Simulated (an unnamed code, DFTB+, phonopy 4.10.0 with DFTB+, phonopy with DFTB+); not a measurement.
# KCdF3 (Pm-3m): cheap methods against DFT phonons, part 2 of 4

Aim: how near do cheap force models come to DFT for the phonons of KCdF3 (Pm-3m)?

unnamed code; DFT LDA, scalar-relativistic, plane waves, PAW (first level; the others are named where they enter).

So far. Step 2 (A probe with smearing): A gap of 2.8 eV opens on this mesh, so the crystal is taken as an insulator; the start stands at -3.5 GPa. Step 4 (Tight relaxation): The pressure is down to 0.003 GPa, small enough for phonons.

**5. Linear response in the unnamed code**

Linear response needs no supercell and no finite shift, so it serves as the reference. The response to a field is asked too, for the Born charges and infrared strengths. Its interpolated bands hold the LO-TO term, so only solved modes are compared with the displaced cells.

File input.yaml:

```yaml
crystal:
  lattice:
    - [4.3037408505, 0.0, 0.0]
    - [0.0, 4.3037408505, 0.0]
    - [0.0, 0.0, 4.3037408505]
  atoms:
    - { symbol: K, position: [0.0, 0.0, 0.0] }
    - { symbol: Cd, position: [0.5, 0.5, 0.5] }
    - { symbol: F, position: [0.0, 0.5, 0.5] }
    - { symbol: F, position: [0.5, 0.0, 0.5] }
    - { symbol: F, position: [0.5, 0.5, 0.0] }
kpoints:
  mp_grid: { grid: [8, 8, 8] }
hamiltonian:
  xc: lda
scf:
  occupations: { method: fixed }
output:
  eigenvalues: true
phonons:
  method: dfpt
  dielectric: true
  rigid_motions: translations
  qmesh: [2, 2, 2]
  temperatures: { t_max: 1000, t_step: 50 }
  qpath:
    path:
      - [[0.0, 0.0, 0.0], [0.0, 0.5, 0.0], [0.5, 0.5, 0.0], [0.0, 0.0, 0.0], [0.5, 0.5, 0.5], [0.0, 0.5, 0.0]]
      - [[0.5, 0.5, 0.5], [0.5, 0.5, 0.0]]
    npoints: 12
```

Run with:

```bash
$ dft run input.yaml --threads 2 --pin off --max-ram 5120MiB --backend cpu --events-out ev --progress --plain --runs-dir out
```

Numbers of over 12 decimals in the logs are rounded to 6 here.

Log:

```text
[...]
Crystal: 5 atoms, lattice volume = 79.715 Å³
Basis set: ecut = 420 eV, 1551 PW (Γ), exchange–correlation on 60×60×60 points (8 copies of the dense FFT grid, shifted against one another)
Bands: 30, of which v1, the nominal top of the filled ones, is band 25 counted from 1 (24 counted from 0)
Symmetry: 48 space group operations
k-points: 170 of 512 (irreducible under 2 space group operations, time reversal used)
[...]
SCF iter   1: F=—  HF=-11999.097795 eV  |F-HF|=—  |Δ(HF+E_count)|=         —  Δρ=1.92e-2  dr2=2.12e-1  ethr=1.77e-3  ⟨swp⟩=4.6  Hψ=17938  notcnv=0  defer=409
[...]
SCF iter   9: F=-11999.034729 eV  HF=-11999.034729 eV  |F-HF|=3.64e-12  |Δ(HF+E_count)|=  3.27e-10  Δρ=1.87e-7  dr2=3.34e-11  ethr=1.00e-12  ⟨swp⟩=9.4  Hψ=31224  notcnv=0
SCF 1 converged in 9 iterations: F = -11999.034729 eV  dr2 = 3.34e-11
[...]
DFPT response loops at Γ: preconditioner auto → none (the input reference at scf.mixing.eps_inf says where Resta's filter doesn't serve); β = 0.50; Broyden in place of MSR1
NSCF: frozen V_eff on 35 k-points
[...]
DFPT response loops at q = (0, 0, -0.5) (fractional): preconditioner auto → Resta (q_TF=auto, 2.524 Å⁻¹)  ε∞=4.6 (no band partly filled); β = 1.00, the filter's whole step (`scf.mixing.beta` (0.50) is not read by the response loops at its default; to damp them type it under 1.00, their step now; it binds the ground state too); Broyden in place of MSR1
[...]
SCF converged after 9 iterations
Free energy (F): -11999.034729 eV
[...]
Internal energy: -11999.034729 eV  (E = F + TS)
E sigma→0 (E₀):  -11999.034729 eV
Fermi energy:    4.499362 eV
[...]
--- Band table (eV; the first three rows and the last of 170) ---
  k-point 0: bands = [... 21 lower, 2.2644, 2.3441, 2.3441, 2.3441, 7.3221, 12.2592, 12.2592, 12.9465, ... 1 higher]
  k-point 1: bands = [... 21 lower, 2.2775, 2.3270, 2.3612, 2.3612, 7.6013, 12.3259, 12.3667, 13.0215, ... 1 higher]
  k-point 2: bands = [... 21 lower, 2.2757, 2.3851, 2.4377, 2.4377, 8.3520, 12.2007, 12.6361, 13.4731, ... 1 higher]
  k-point 169: bands = [... 21 lower, 2.7337, 2.7337, 4.4994, 4.4994, 11.8653, 11.8653, 11.8653, 13.4720, ... 1 higher]
--- Phonons (Γ-DFPT): 4 representative perturbations + reference, on 170 of 512 k-points (Σ response iterations 14) ---
  k mesh reduced under 2 symmetry operations, with k and −k counted as one. Each operation leaves every solved perturbation unchanged. A smaller set is not considered because the run solves the response to a homogeneous field
  ASR residual: 9.459e-5 → 0.000e0 eV/Å²; symmetrization residual: 8.520e-6 eV/Å²
  ASR residual per site (eV/Å²): 9.46e-5 4.40e-5 6.48e-5 6.48e-5 6.48e-5
  Γ frequencies (cm⁻¹): -61.17 -61.17 -61.17 -48.75 -48.75 -48.75 0.00 0.00 0.00 117.58 117.58 117.58 472.03 472.03 472.03
  ε∞ (high-frequency dielectric tensor):
        2.415475     0.000000     0.000000
       -0.000000     2.415475     0.000000
        0.000000     0.000000     2.415475
  softest optical mode at Γ: -61.17 cm⁻¹; the repairs (sum rule, projections) moved no ω² at Γ by more than (1.66 cm⁻¹)²
  Born effective charges Z* (e; rows j = field, columns β = displacement):
    site 0:
         1.20002   -0.00000    0.00000
         0.00000    1.20002    0.00000
         0.00000    0.00000    1.20002
    site 1:
         2.30152    0.00000    0.00000
        -0.00000    2.30152    0.00000
         0.00000    0.00000    2.30152
    site 2:
        -1.76115   -0.00000   -0.00000
        -0.00000   -0.87020    0.00000
         0.00000    0.00000   -0.87020
    site 3:
        -0.87020   -0.00000    0.00000
         0.00000   -1.76115   -0.00000
         0.00000    0.00000   -0.87020
    site 4:
        -0.87020   -0.00000    0.00000
         0.00000   -0.87020    0.00000
         0.00000    0.00000   -1.76115
  Z* charge neutrality: 1.005e-5 e pre-enforcement
  k-mesh period / interband length: 34.4 Å / 1.08 Å = 31.99 at k = (0.0000, 0.0000, 0.0000), direct gap 4.978 eV — 14 or more, which is no proof of convergence
  optical modes at Γ without the LO–TO term, one row a degenerate level:
      ω (cm⁻¹)  modes    IR ((D/Å)²/amu)
        -61.17      3             8.5652
        -48.75      3             0.0000
        117.58      3             1.6634
        472.03      3            12.3988
  optical modes at Γ + LO–TO along q̂ = [1.0000, 0.0000, 0.0000]:
      ω (cm⁻¹)  modes    IR ((D/Å)²/amu)
        -61.17      2             5.7101
        -48.75      3             0.0000
         94.81      1             0.1968
        117.58      2             1.1089
        177.82      1             1.9653
        472.03      2             8.2659
        525.20      1             5.3804
  optical modes at Γ + LO–TO along q̂ = [0.0000, 1.0000, 0.0000]:
      ω (cm⁻¹)  modes    IR ((D/Å)²/amu)
        -61.17      2             5.7101
        -48.75      3             0.0000
         94.81      1             0.1968
        117.58      2             1.1089
        177.82      1             1.9653
        472.03      2             8.2659
        525.20      1             5.3804
  optical modes at Γ + LO–TO along q̂ = [0.0000, 0.0000, 1.0000]:
      ω (cm⁻¹)  modes    IR ((D/Å)²/amu)
        -61.17      2             5.7101
        -48.75      3             0.0000
         94.81      1             0.1968
        117.58      2             1.1089
        177.82      1             1.9653
        472.03      2             8.2659
        525.20      1             5.3804
--- Phonons (arbitrary-q DFPT): 4 irreducible q on the 2×2×2 mesh ---
  q = [0.0000, 0.0000, 0.0000] (star 1, of the zone-centre solve; hermiticity 1.17e-6, symmetrization 3.43e-7): -61.17 -61.17 -61.17 -48.75 -48.75 -48.75 -0.00 -0.00 0.00 117.58 117.58 117.58 472.03 472.03 472.03
  q = [0.0000, 0.0000, -0.5000] (star 3, 9 solved perturbations in 975 linear systems a pass and spin channel, the states on 125 of 512 k-point pairs; hermiticity 1.10e-6, symmetrization 7.57e-13): -53.15 -53.15 -35.84 -35.84 20.20 78.93 78.93 86.78 86.78 106.80 140.15 224.96 471.55 471.55 488.16
[...]
sum rule: each row above includes the acoustic sum rule's correction from the zone centre's row sums; it moved no ω² by more than (0.96 cm⁻¹)²
  mesh force constants: q→R imaginary residual 5.23e-18; ASR residual 9.459e-5 → 0.000e0 eV/Å²; symmetrization residual 2.665e-14 eV/Å²
  interpolated dispersion: 75 rows × 15 modes
  density of states and harmonic sums: on the 14×14×14 q-mesh, interpolated from the force constants of a 2×2×2 supercell (with the dipole–dipole term)
  largest difference from the sums on the solved wave vectors: F 1.26e-1 eV, S 1.57e-4 and C_V 4.82e-5 eV/K
  zero-point energy: 0.141824 eV/cell   skipped modes (ω ≤ 0): 588, of them read as no rigid motion or as one in doubt: 585 (4.852e0 modes/cell left out, lowest -113.41 cm⁻¹)   left out of the sums: 3.24e-1 of the cell's modes: C_V's classical limit lies that fraction below 3 k_B per atom; for a crystal, a wire or a layer, F and S can be off by more, and a phonons.interpolated_qmesh denser along its periods is the remedy for the sampling
```

It took 4.8 min on 2 threads of Intel Xeon Platinum 8375C at 2.90GHz (Ice Lake), shared host; peak memory 1.7 GiB.

Numbers from this step:

```yaml
sum_rule_residual_before_enforcement: 9.46e-5 eV/Å²
miss_of_the_charge_sum_rule: 1.01e-5 e
lowest_frequency_on_the_path: -113.4 cm⁻¹
share_of_modes_beyond_3i_cm_minus1_on_the_dense_interpolated_mesh: 0.3211
highest_optical_zone_centre_mode_no_lo_to_term: 472.0 cm⁻¹
lowest_optical_zone_centre_mode: -61.17 cm⁻¹
mean_high_frequency_dielectric_constant: 2.416
largest_born_charge_in_size_third_of_the_trace: 2.301 e
highest_mode_moved_by_the_lo_to_term: 525.2 cm⁻¹
lowest_mode_on_the_q_mesh_acoustic_ones_at_the_zone_centre_apart: -113.4 cm⁻¹
```

Frequencies (cm⁻¹) at each irreducible wavevector; negative means imaginary. Frequencies by wavevector:

```csv
q (fractions),star,mode 1,mode 2,mode 3,mode 4,mode 13,mode 14,mode 15
0 0 0,1,-61.17,-61.17,-61.17,-48.75,472,472,472
0 0 -0.5,3,-53.15,-53.15,-35.84,-35.84,471.6,471.6,488.2
0 -0.5 -0.5,3,-112.3,-67.11,-67.11,27.54,369.6,471.1,522.9
-0.5 -0.5 -0.5,1,-113.4,-113.4,-113.4,-46.2,369.5,369.5,546.9
```

No LO-TO term; unit eigenvectors of the mass-weighted matrix. Modes at Γ, with each element's share of the kinetic energy (negative means imaginary):

```csv
mode,frequency (cm⁻¹),symmetry,K %,Cd %,F %
1,-61.2,T1u,57,0,43
2,-61.2,T1u,57,0,43
3,-61.2,T1u,57,0,43
4,-48.8,T2u,0,0,100
5,-48.8,T2u,0,0,100
6,-48.8,T2u,0,0,100
7,0.0,T1u,19,54,27
8,0.0,T1u,19,54,27
9,0.0,T1u,19,54,27
10,117.6,T1u,24,36,40
11,117.6,T1u,24,36,40
12,117.6,T1u,24,36,40
13,472.0,T1u,0,10,90
14,472.0,T1u,0,10,90
15,472.0,T1u,0,10,90
```

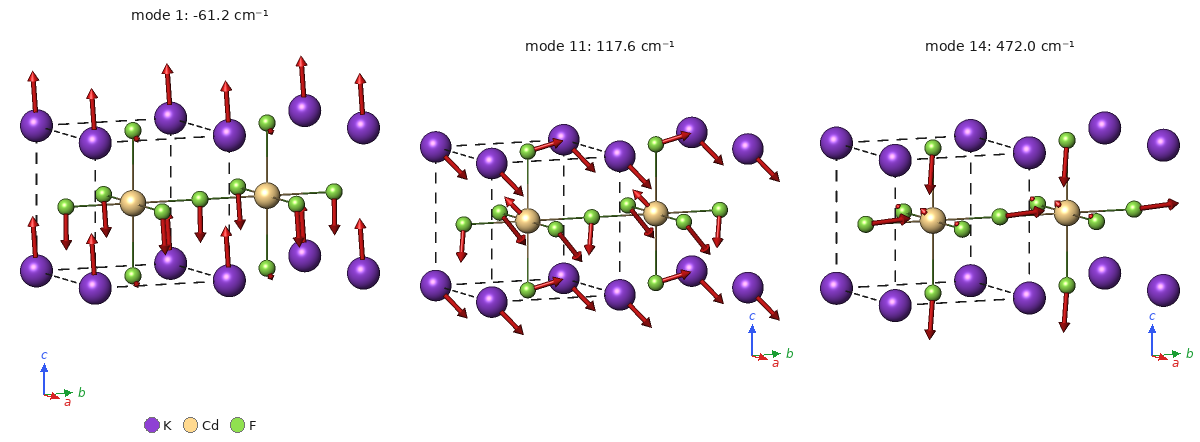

Displacement patterns of modes 1, 11 and 14 at Γ; arrows are exaggerated. 1×2×1 cells are drawn. Some periodic images of atoms are drawn too.

Transverse modes; imaginary modes left out. Infrared lines, with heights relative to the strongest:

```csv
position (cm⁻¹),label,"IR intensity ((D/Å)²/amu), degenerate modes summed, relative"
118,T1u,13
472,T1u,100
```

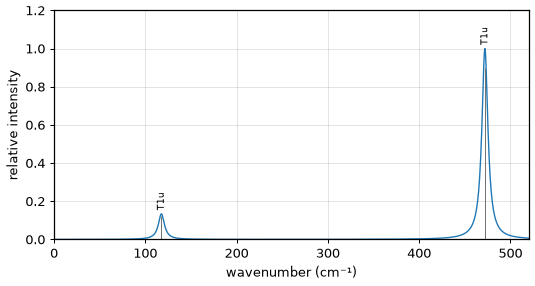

The infrared spectrum, broadened with Lorentzians of width 8 cm⁻¹; bars mark the lines.

The lowest mode on the 2×2×2 mesh, acoustic ones at Γ apart, is imaginary, 113i cm⁻¹.

**6. Forces on displaced supercells, DFTB+ GFN1-xTB**

Moving one atom of a 2×2×2 supercell by 0.01 Å and reading all forces gives a row of force constants; symmetry keeps the number of cells small. Extended tight binding keeps a minimal basis and fitted matrix elements, to save cost against DFT; its parameters were fitted to molecules.

This step: GFN1-xTB tight binding, periodic (DFTB+ 25.1).

File forces.py:

```python
import os
import numpy as np
from ase.io import read, write
from ase.units import Rydberg
from ase.calculators.dftb import Dftb
from glob import glob

def calculator(label):
    return Dftb(label=label, directory=label, kpts={'size': (4, 4, 4), 'gamma': True}, Hamiltonian_='xTB', Hamiltonian_Method='GFN1-xTB', Hamiltonian_SCCTolerance=1e-8, Hamiltonian_MaxSCCIterations=200, Hamiltonian_Filling='Fermi { Temperature [K] = 300 }', Hamiltonian_Mixer='Broyden { MixingParameter = 0.1 }')

forces = []
for name in sorted(glob('POSCAR-*')):
    atoms = read(name, format='vasp')
    atoms.calc = calculator(name.replace('POSCAR', 'disp'))
    forces.append(atoms.get_forces())
    print(name, 'energy', round(atoms.get_potential_energy(), 6), 'eV  largest force', round(float(abs(forces[-1]).max()), 5), 'eV/A', flush=True)
np.save('forces.npy', np.array(forces))
```

File POSCAR:

```
K  Cd F 
 1.0000000000000000
     4.3037408505374248   -0.0000000000000000   -0.0000000000000000
    -0.0000000000000000    4.3037408505374248   -0.0000000000000000
    -0.0000000000000000   -0.0000000000000000    4.3037408505374248
 K   Cd  F  
   1   1   3
Direct
  0.0000000000000000 -0.0000000000000000  0.0000000000000000
  0.5000000000000001  0.5000000000000001  0.5000000000000001
 -0.0000000000000000  0.5000000000000001  0.5000000000000001
  0.5000000000000001  0.0000000000000000  0.5000000000000001
  0.5000000000000001  0.5000000000000001 -0.0000000000000000
```

File displace.py:

```python
import phonopy
from phonopy.interface.calculator import read_crystal_structure, write_supercells_with_displacements
cell, info = read_crystal_structure('POSCAR', interface_mode='vasp')
ph = phonopy.Phonopy(cell, supercell_matrix=[2, 2, 2], primitive_matrix='P')
ph.generate_displacements(distance=0.01)
write_supercells_with_displacements('vasp', ph.supercell, ph.supercells_with_displacements)
ph.save('phonopy_disp.yaml')
print(len(ph.supercells_with_displacements), 'displaced supercells of', len(ph.supercell), 'atoms')
```

Run with:

```bash
$ python displace.py
$ OMP_NUM_THREADS=2 python forces.py
```

Log:

```text
POSCAR-001 energy -3655.263602 eV  largest force 0.02902 eV/A
POSCAR-002 energy -3655.264159 eV  largest force 0.08203 eV/A
POSCAR-003 energy -3655.263791 eV  largest force 0.02708 eV/A
```

The largest force components lie between 0.027 and 0.082 eV/Å.

**7. From forces to phonons, DFTB+ GFN1-xTB**

Forces over shifts give the constants, symmetry fills in the rest, and the drift of the forces is removed so that the acoustic modes vanish at Γ. Only wavevectors that fit the supercell are exact.

File phonons.py:

```python
import numpy as np
import phonopy

ph = phonopy.load('phonopy_disp.yaml', produce_fc=False, is_nac=False)
f = np.load('forces.npy')
ph.forces = f - f.mean(axis=1, keepdims=True)
ph.produce_force_constants()
ph.symmetrize_force_constants()
ph.run_mesh([2, 2, 2], is_gamma_center=True)
m = ph.get_mesh_dict()
for q, w, x in zip(m['qpoints'], m['weights'], m['frequencies']):
    print('q', np.round(q, 4), 'weight', w, 'THz', np.round(x, 3))
ph.run_mesh([15, 15, 15], is_gamma_center=True)
ph.run_thermal_properties(temperatures=[100, 300], cutoff_frequency=0.05)
for t, F, S, C in zip(*ph.thermal_properties.thermal_properties):
    print(f'T {t:.0f} K  F {F:.3f} kJ/mol  S {S:.3f} J/K/mol  Cv {C:.3f} J/K/mol')
```

Run with:

```bash
$ python phonons.py
```

Log:

```text
<dir> DeprecationWarning: get_mesh_dict() is deprecated. Use the mesh property to access the Mesh result object; its qpoints, weights, frequencies, eigenvectors, and group_velocities attributes replace the dict keys.
  m = ph.get_mesh_dict()
q [0. 0. 0.] weight 1 THz [-8.357 -8.357 -8.357 -7.551 -7.551 -7.551 -0.     0.     0.     2.519
  2.519  2.519  5.749  5.749  5.749]
q [-0.5  0.   0. ] weight 3 THz [-8.617 -7.973 -7.973 -7.161 -7.161 -7.011 -3.43  -3.43   4.156  4.156
  4.202  4.448  4.767  4.767  7.301]
q [-0.5 -0.5  0. ] weight 3 THz [-8.03  -8.03  -7.735 -7.157 -7.157 -5.928 -5.302  1.269  1.269  3.571
  4.251  4.334  4.334  5.201  7.142]
q [-0.5 -0.5 -0.5] weight 1 THz [-7.842 -7.842 -7.842 -6.034 -6.034 -6.034 -3.898 -3.898 -3.898  3.334
  3.334  4.384  4.384  4.384  6.913]
T 100 K  F 5.068 kJ/mol  S 23.272 J/K/mol  Cv 35.968 J/K/mol
T 300 K  F -5.207 kJ/mol  S 73.039 J/K/mol  Cv 50.714 J/K/mol
```

Numbers from this step:

| Property | Result |
| --- | --- |
| share of modes beyond 3i cm⁻¹ on the dense interpolated mesh | 0.5711 |
| lowest frequency on the path | -287.4 cm⁻¹ |
| highest optical zone-centre mode (no LO-TO term) | 191.8 cm⁻¹ |
| lowest optical zone-centre mode | -278.8 cm⁻¹ |
| lowest mode on the q mesh (acoustic ones at the zone centre apart) | -287.4 cm⁻¹ |

No LO-TO term; unit eigenvectors of the mass-weighted matrix. Modes at Γ, with each element's share of the kinetic energy (negative means imaginary):

```csv
mode,frequency (cm⁻¹),symmetry,K %,Cd %,F %
1,-278.8,T1u,0,31,68
2,-278.8,T1u,0,31,68
3,-278.8,T1u,0,31,68
4,-251.9,T2u,0,0,100
5,-251.9,T2u,0,0,100
6,-251.9,T2u,0,0,100
7,0.0,T1u,19,54,27
8,0.0,T1u,19,54,27
9,0.0,T1u,19,54,27
10,84.0,T1u,39,14,47
11,84.0,T1u,39,14,47
12,84.0,T1u,39,14,47
13,191.8,T1u,42,1,58
14,191.8,T1u,42,1,58
15,191.8,T1u,42,1,58
```

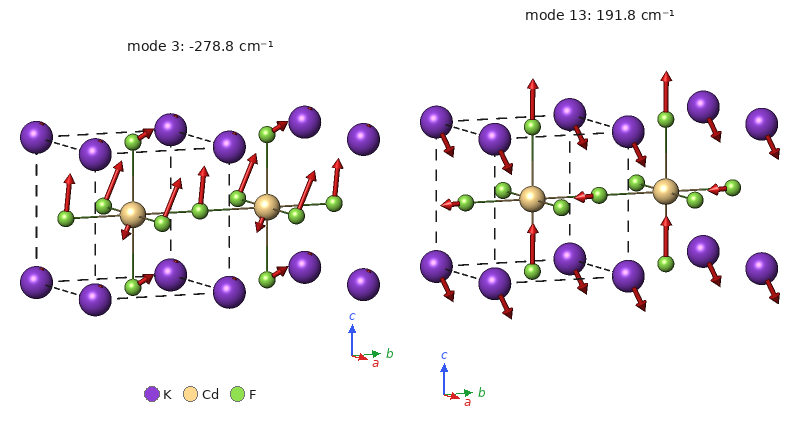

Displacement patterns of modes 3 and 13 at Γ; arrows are exaggerated. 1×2×1 cells are drawn. Some periodic images of atoms are drawn too.

Frequencies (cm⁻¹) at each irreducible wavevector; negative means imaginary. Frequencies by wavevector:

```csv
q (fractions),star,mode 1,mode 2,mode 3,mode 4,mode 13,mode 14,mode 15
0 0 0,1,-278.8,-278.8,-278.8,-251.9,191.8,191.8,191.8
-0.5 0 0,3,-287.4,-265.9,-265.9,-238.9,159,159,243.5
-0.5 -0.5 0,3,-267.8,-267.8,-258,-238.7,144.6,173.5,238.2
-0.5 -0.5 -0.5,1,-261.6,-261.6,-261.6,-201.3,146.2,146.2,230.6
```

Phonopy, no LO-TO term. Phonon branches along the path, in cm⁻¹:

```csv
point,branch 1,branch 2,branch 3,branch 4,branch 12,branch 13,branch 14,branch 15
Γ,-279,-279,-279,-252,84,192,192,192
X,-287,-266,-266,-239,148,159,159,244
M,-268,-268,-258,-239,145,145,174,238
Γ,-279,-279,-279,-252,84,192,192,192
R,-262,-262,-262,-201,146,146,146,231
X,-287,-266,-266,-239,148,159,159,244
jump to R,-262,-262,-262,-201,146,146,146,231
M,-268,-268,-258,-239,145,145,174,238
```

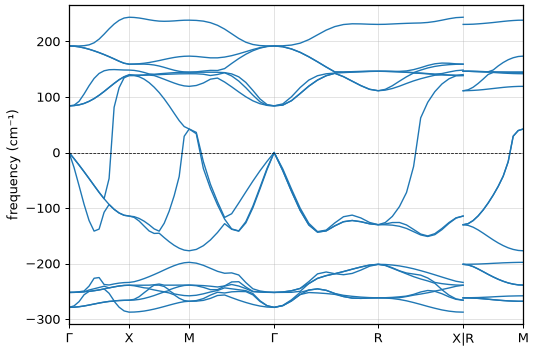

Phonon branches along the path.

The phonon density of states has structure finer than the step of the table below, so its rows give means over 50 cm⁻¹, whole bins alone (the curve runs from -296 to 260 cm⁻¹). Peaks (cm⁻¹: height): Cd -264.1: 0.0141, -141.9: 0.0486; F -250.1: 0.140, 161.8: 0.0448, 231.7: 0.0529; K 144.4: 0.150.

Phonopy on the run's constants, 13x13x13 mesh, Gaussian sigma 4.0 cm-1. Phonon density of states against wavenumber; means over each step; values in 1/cm⁻¹/cell:

```csv
wavenumber (cm⁻¹),Cd,F,K
-250,0.00730,0.0865,4.4e-5
-200,9.4e-4,0.0217,7.0e-5
-150,0.0229,0.00274,1.9e-5
-100,0.0154,0.00373,1.0e-4
-50,0.00430,0.00144,1.2e-4
0,8.8e-4,3.2e-4,2.4e-5
50,0.00284,0.00109,2.0e-5
100,0.00258,0.00732,0.00610
150,0.00175,0.0301,0.0514
200,7.7e-5,0.00924,0.00205
```

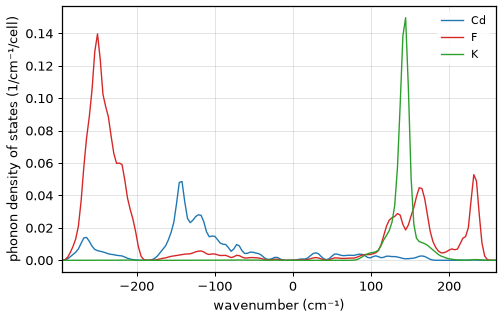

Phonon density of states, plotted against wavenumber.

The thermal lines of the log leave the imaginary modes out and are not taken as results.

The top of the spectrum, reached at another wavevector, goes from 547 cm⁻¹ in the first level to 244 cm⁻¹ in the same cell, which was relaxed with LDA and not with GFN1-xTB.

**8. The two compared: unnamed-code LDA and DFTB+ GFN1-xTB**

Modes are matched by rank at each shared wavevector, so modes of unlike symmetry can be paired where their order differs.

Numbers from this step:

* root-mean-square difference: 207.4 cm⁻¹
* largest difference: 316.3 cm⁻¹

The 12 of 57 modes that differ most. Frequencies side by side:

```csv
q (reciprocal lattice),mode,unnamed-code LDA (cm⁻¹),DFTB+ GFN1-xTB (cm⁻¹)
0 0 0,13,472,191.8
0 0 0,14,472,191.8
0 0 -0.5,6,78.93,-233.9
0 0 -0.5,13,471.6,159
0 0 -0.5,14,471.6,159
0 -0.5 -0.5,5,51.05,-238.7
0 -0.5 -0.5,14,471.1,173.5
0 -0.5 -0.5,15,522.9,238.2
-0.5 -0.5 -0.5,7,168,-130
-0.5 -0.5 -0.5,8,168,-130
-0.5 -0.5 -0.5,9,168,-130
-0.5 -0.5 -0.5,15,546.9,230.6
```

Differences on the mesh leave out the acoustic modes at Γ and count each listed wavevector once.

The largest difference on the solved modes is 316.3 cm⁻¹, 58 % of the first level's highest frequency, between 547 and 231 cm⁻¹ as paired by rank.

(Continued in part 3 of 4.)

[Host names and launcher messages were left out of these logs when they were recorded.]

[Logs are printed without paths, hosts, clocks, repeated set-up lines and the standing remarks that a program may print on its own settings, such as how far it seeks lower states.]

[Hosts, paths, dates, database ids (printed as entryN), source tags and the programs' standing remarks are cut or masked in the printed files.]
